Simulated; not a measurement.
## Single-point calculation of Pt

Pt (Fm-3m, 8 atoms in the cell), computed with DFT r2SCAN, scalar-relativistic, plane waves, PAW, no spin polarisation.

The structure derives from an entry of the Crystallography Open Database. It belongs to a series of runs on one base structure; here: the host in the larger cell, on the changed cell's mesh. Figures and captions count atoms from 1; the log counts them from 0 in places.

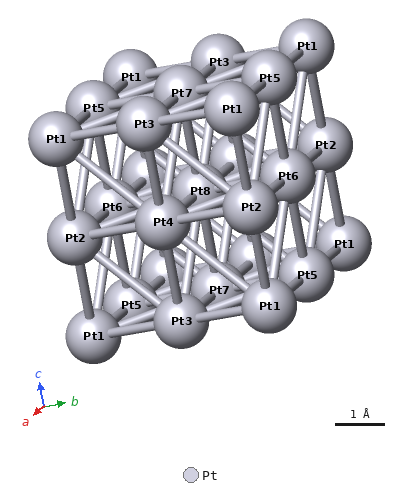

**Figure 1.** The input geometry (ball-and-stick view of the cell of the calculation, seen slightly off an axis; atoms are numbered from 1 in the order of the input).

**The input**
```yaml
crystal:
  lattice:
    - [0.0, 3.9396488326, 3.9396488326]
    - [3.9396488326, 0.0, 3.9396488326]
    - [3.9396488326, 3.9396488326, 0.0]
  atoms:
    - { symbol: Pt, position: [0.0, 0.0, 0.0] }
    - { symbol: Pt, position: [0.0, 0.0, 0.5] }
    - { symbol: Pt, position: [0.0, 0.5, 0.0] }
    - { symbol: Pt, position: [0.0, 0.5, 0.5] }
    - { symbol: Pt, position: [0.5, 0.0, 0.0] }
    - { symbol: Pt, position: [0.5, 0.0, 0.5] }
    - { symbol: Pt, position: [0.5, 0.5, 0.0] }
    - { symbol: Pt, position: [0.5, 0.5, 0.5] }
basis:
  ecutwfc: 500
kpoints:
  mp_grid: { grid: [8, 8, 8] }
hamiltonian:
  xc: r2scan
scf:
  occupations: { method: gaussian, width: 0.1 }
output:
  forces: true
  stress: true
  eigenvalues: true
```

Launched with:
```bash
dft run input.yaml --threads 2 --pin off --max-ram 5120MiB --backend cpu --events-out ev --progress --plain --runs-dir out
```

**The program's output**
```
Engine: dft, x86_64-unknown-linux-gnu
Pseudopotentials: kind: paw
Pseudopotential: Pt, paw, valence charge 18, recommended cutoff 500 eV (meta_gga), Pt.paw
Functional definition: r2SCAN
  parameter k0 = 0.174
  parameter k1 = 0.065
  parameter a1 = 4.9479
  exchange = r2scan_x(k0 = k0, k1 = k1, a1 = a1)
  correlation = r2scan_c
Crystal: 8 atoms, lattice volume = 122.293 Å³
Basis set: ecut = 500 eV, 3119 PW (Γ), exchange–correlation on 180×180×180 points (64 copies of the dense FFT grid, shifted against one another)
Bands: 87, of which v1, the nominal top of the filled ones, is band 72 counted from 1 (71 counted from 0)
Symmetry: 384 space group operations
Space group: Fm-3m (ITA 225), of the structure as read, at distance tolerance 5.0e-5 Å
k-points: 29 of 512
Non-local potential: Pt, projectors of the file, l = 0: 3, l = 1: 2, l = 2: 2, l = 3: 1
PAW form: soft (Blöchl's): semilocal exchange-correlation on the pseudo side does not see the compensation charge
PAW frozen core: Pt, regenerated for the run's functional (the file was generated under x = pbe(κ = 0.804, μ = 0.2195149727645171), c = pbe(β = 0.06672455060314922))
PAW one-centre angular grid: Pt, 590 points (default); XC on 160 Gauss nodes
Initial density: superposition of atomic densities (neutral atoms: chi_scale 0, normalization atom), corrected by the library's trained network
Initial wavefunctions: pseudopotential atomic-orbital guess
Functional: x = r2scan, c = r2scan; τ floored in thin density (d = 2e-4 eV/Å³)
SCF iter   1: F=—  HF=-100294.272328 eV  |F-HF|=—  |Δ(HF+E_count)|=         —  Δρ=1.32e-2  dr2=1.59e-1  dr2_τ=8.98e-2  ethr=1.77e-3  ⟨swp⟩=5.4  Hψ=8583  notcnv=0  defer=46
preconditioner: auto → Kerker (q_TF=auto, 2.804 Å⁻¹)  [metal: Δε(μ)=0.013 eV  Ē_g=9.189 eV  σ=0.100 eV  W_gap=0.07  n_scr=58 (ndim 8)  ℏωp=30.0 eV  f_vac=0.000  D(μ)=18.02/eV (n_scr^D=282)]
SCF iter   2: F=—  HF=-100294.311099 eV  |F-HF|=—  |Δ(HF+E_count)|=   3.88e-2  Δρ=6.36e-3  dr2=2.99e-2  dr2_τ=4.88e-3  ethr=1.10e-4  ⟨swp⟩=2.0  Hψ=3911  notcnv=0  defer=91
SCF iter   3: F=—  HF=-100294.313888 eV  |F-HF|=—  |Δ(HF+E_count)|=   2.79e-3  Δρ=1.67e-3  dr2=1.99e-3  dr2_τ=9.25e-5  ethr=2.07e-5  ⟨swp⟩=2.0  Hψ=3390  notcnv=0  defer=91
SCF iter   4: F=—  HF=-100294.314993 eV  |F-HF|=—  |Δ(HF+E_count)|=   1.11e-3  Δρ=3.84e-4  dr2=1.17e-4  dr2_τ=1.00e-5  ethr=1.38e-6  ⟨swp⟩=2.0  Hψ=3457  notcnv=0  defer=91
SCF iter   5: F=—  HF=-100294.315045 eV  |F-HF|=—  |Δ(HF+E_count)|=   5.20e-5  Δρ=1.15e-4  dr2=1.41e-5  dr2_τ=8.02e-7  ethr=8.14e-8  ⟨swp⟩=2.5  Hψ=4347  notcnv=0  defer=91
SCF iter   6: F=—  HF=-100294.315355 eV  |F-HF|=—  |Δ(HF+E_count)|=   3.10e-4  Δρ=2.30e-5  dr2=5.02e-7  dr2_τ=9.51e-8  ethr=9.81e-9  ⟨swp⟩=2.0  Hψ=3466  notcnv=0  defer=91
SCF iter   7: F=-100294.315356 eV  HF=-100294.315356 eV  |F-HF|=6.21e-9  |Δ(HF+E_count)|=   2.47e-7  Δρ=7.92e-6  dr2=6.49e-8  dr2_τ=2.24e-9  ethr=6.94e-11  ⟨swp⟩=8.6  Hψ=9685  notcnv=0
SCF 1 converged in 7 iterations: F = -100294.315356 eV  dr2 = 6.49e-8
  greatest PAW one-centre occupation: 1.000 electrons in one spin orbital (limit 2), on the Pt atom at site 7 (counted from 0), in its partial waves of l = 0
SCF converged after 7 iterations
Free energy (F): -100294.315356 eV
Harris-Foulkes:  -100294.315356 eV  (|F-HF|=6.21e-9)
Internal energy: -100294.226833 eV  (E = F + TS)
E sigma→0 (E₀):  -100294.271094 eV
Entropy (-TS):   -0.088523 eV (-11.065 meV/atom)
Fermi energy:    22.683633 eV
--- Per-component energies (eV) ---
  E_band       = -1228.379716
  E_kinetic    = 5102.775087
  E_local      = -11867.291994  (includes V_loc(G=0)·N_el)
  E_nonlocal   = 1615.935867
  E_hartree    = 4414.932581
  E_xc         = -2001.610940
  E_vxc        = -2701.236570  (∫ρ·V_xc dr)
  E_paw        = -75838.829845  (= ΣΔE_a)
  E_vpaw       = -2381.004933  (= ΣTr[D̂ρ^β])
  E_aug_tail   = 0.001211  (compensation charges beyond the density's cutoff)
  E_vtau       = 172.550212  (kinetic-family band-sum trace: ∫τ·v_τ [+ j·A + Jᵃ·Aᵃ] dr)
  E_ewald      = -21718.286844
  E_core_change = -1.851956  (= ΣΔE_core)
  E_smearing   = -0.088523  (= −TS)
  E_closure    = 0.000000  (closes the sum)
  Σ components = -100294.315356   (vs F -100294.315356, Δ=0.00e0)
--- Forces (eV/Å), atoms counted from 1 ---
  atom   1  Pt     0.00000000    -0.00000000    -0.00000000
  atom   2  Pt     0.00000000    -0.00000000    -0.00000000
  atom   3  Pt     0.00000000    -0.00000000    -0.00000000
  atom   4  Pt     0.00000000    -0.00000000    -0.00000000
  atom   5  Pt     0.00000000    -0.00000000     0.00000000
  atom   6  Pt     0.00000000    -0.00000000    -0.00000000
  atom   7  Pt     0.00000000    -0.00000000     0.00000000
  atom   8  Pt     0.00000000    -0.00000000    -0.00000000
  max |Σ_I F_I| component: 6.53e-28 eV/Å
--- Stress (GPa, compression-positive) ---
       -0.000395       0.000000       0.000000
       -0.000000      -0.000395      -0.000000
       -0.000000      -0.000000      -0.000395
  P = ⅓ Tr σ = -0.0004 GPa (-0.004 kbar)
--- Band table (eV; the first three rows and the last of 29) ---
  k-point 0: bands = ["-77.8035", "-77.7681", "-77.7681", "-77.7681", "-77.7681", "-77.7564", "-77.7564", "-77.7564", "-31.6696", "-31.6696", "-31.6696", "-31.6696", "-31.6447", "-31.6447", "-31.6447", "-31.3678", "-31.3678", "-31.3678", "-31.3678", "-31.3678", "-31.3678", "-31.2555", "-31.2555", "-31.2555", "-31.2555", "-31.2555", "-31.2555", "-31.2555", "-31.2555", "-31.1846", "-31.1846", "-31.1846", "12.3931", "15.2849", "15.2849", "15.2849", "15.2849", "15.5648", "15.5648", "15.5648", "15.9891", "15.9891", "15.9891", "18.7744", "18.7744", "18.7744", "18.7744", "18.7744", "18.7744", "18.7744", "18.7744", "18.8711", "18.8711", "18.8711", "20.9866", "20.9866", "22.4894", "22.4894", "22.4894", "22.4894", "22.6454", "22.6454", "22.6454", "22.7295", "22.7295", "22.7295", "22.7295", "22.7295", "22.7295", "22.7295", "22.7295", "23.2180", "23.2180", "23.2180", "23.2180", "23.2180", "23.2180", "24.7032", "24.7032", "24.7032", "28.7858", "28.7858", "28.7858", "28.7858", "31.9368", "31.9368", "31.9368"]
  k-point 1: bands = ["-77.8022", "-77.7694", "-77.7676", "-77.7676", "-77.7676", "-77.7568", "-77.7568", "-77.7568", "-31.6618", "-31.6618", "-31.6618", "-31.6516", "-31.6355", "-31.6355", "-31.6355", "-31.3740", "-31.3740", "-31.3740", "-31.3636", "-31.3636", "-31.3636", "-31.2669", "-31.2669", "-31.2669", "-31.2598", "-31.2598", "-31.2598", "-31.2528", "-31.2528", "-31.2035", "-31.1873", "-31.1873", "12.5556", "15.2882", "15.4141", "15.4141", "15.4141", "15.6632", "15.6632", "15.6632", "16.0806", "16.0806", "16.0806", "18.6746", "18.6746", "18.6746", "18.8007", "18.8176", "18.8176", "18.8885", "18.8885", "18.8885", "18.9350", "18.9350", "20.9522", "20.9522", "21.3709", "21.3709", "21.3709", "21.7445", "22.4540", "22.4540", "22.4540", "22.4947", "22.4947", "22.4947", "22.5810", "22.5810", "22.7388", "22.7388", "22.7388", "23.1259", "23.1259", "23.1259", "23.8036", "23.8036", "23.8036", "25.1907", "25.1907", "25.1907", "28.8674", "28.8674", "28.8674", "29.7723", "32.0451", "32.0451", "32.0451"]
  k-point 2: bands = ["-77.7984", "-77.7733", "-77.7664", "-77.7664", "-77.7664", "-77.7581", "-77.7581", "-77.7581", "-31.6404", "-31.6404", "-31.6404", "-31.6123", "-31.6123", "-31.6123", "-31.6001", "-31.3886", "-31.3886", "-31.3886", "-31.3515", "-31.3515", "-31.3515", "-31.2986", "-31.2986", "-31.2986", "-31.2720", "-31.2720", "-31.2720", "-31.2572", "-31.2451", "-31.2451", "-31.1950", "-31.1950", "13.0234", "15.2537", "15.7676", "15.7676", "15.7676", "15.9172", "15.9172", "15.9172", "16.3731", "16.3731", "16.3731", "18.4183", "18.4183", "18.4183", "18.6293", "18.9374", "18.9374", "19.0940", "19.0940", "19.2242", "19.2242", "19.2242", "20.2027", "20.2027", "20.2027", "20.3400", "20.8895", "20.8895", "21.1774", "21.1774", "21.1774", "21.9839", "21.9839", "21.9839", "22.1860", "22.1860", "22.7660", "22.7660", "22.7660", "23.0044", "23.0044", "23.0044", "24.8231", "24.8231", "24.8231", "25.7259", "25.7259", "25.7259", "29.1494", "29.1494", "29.1494", "31.9086", "31.9856", "31.9856", "31.9856"]
  k-point 28: bands = ["-77.7765", "-77.7765", "-77.7765", "-77.7765", "-77.7598", "-77.7598", "-77.7598", "-77.7598", "-31.5357", "-31.5357", "-31.5357", "-31.5357", "-31.4738", "-31.4738", "-31.4738", "-31.4738", "-31.4730", "-31.4730", "-31.4730", "-31.4730", "-31.3170", "-31.3170", "-31.3170", "-31.3170", "-31.3107", "-31.3107", "-31.3107", "-31.3107", "-31.2515", "-31.2515", "-31.2515", "-31.2515", "15.8083", "15.8083", "15.8083", "15.8083", "17.3740", "17.3740", "17.3740", "17.3740", "17.5359", "17.5359", "17.5359", "17.5359", "17.7379", "17.7379", "17.7379", "17.7379", "18.1426", "18.1426", "18.1426", "18.1426", "18.8368", "18.8368", "18.8368", "18.8368", "20.5662", "20.5662", "20.5662", "20.5662", "20.6085", "20.6085", "20.6085", "20.6085", "20.6920", "20.6920", "20.6920", "20.6920", "22.2542", "22.2542", "22.2542", "22.2542", "22.7193", "22.7193", "22.7193", "22.7193", "27.0411", "27.0411", "27.0411", "27.0411", "32.6288", "32.6288", "32.6288", "32.6288", "33.0061", "33.0061", "33.0061"]
```

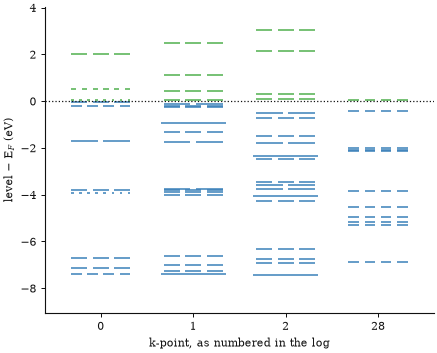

**Figure 2.** Kohn–Sham levels near the Fermi level (dotted) at the few k-points that the log prints; levels within 0.02 eV of each other stand side by side. The system is metallic on the full mesh.

**Summary**

```json
{"quantity": "outcome", "value": "converged"}
{"quantity": "space group (tolerance 0.01 Å)", "value": "Fm-3m (225)"}
{"quantity": "electrons treated", "value": "144"}
{"quantity": "free energy", "value": "−100294.3154 eV"}
{"quantity": "Fermi energy", "value": "22.684 eV"}
{"quantity": "gap on the k-point mesh", "value": "none (metallic)"}
{"quantity": "pressure", "value": "0.00 GPa"}
{"quantity": "largest force (length of the vector)", "value": "under 0.001 eV/Å"}
{"quantity": "hardware", "value": "2 threads of Intel Xeon (Granite Rapids), 16 GiB of memory available, shared host"}
{"quantity": "wall time", "value": "7.5 s (CPU time 15 s)"}
{"quantity": "peak memory", "value": "1 GiB"}
```

**Notes**

Spin–orbit coupling is left out, which matters for Pt.
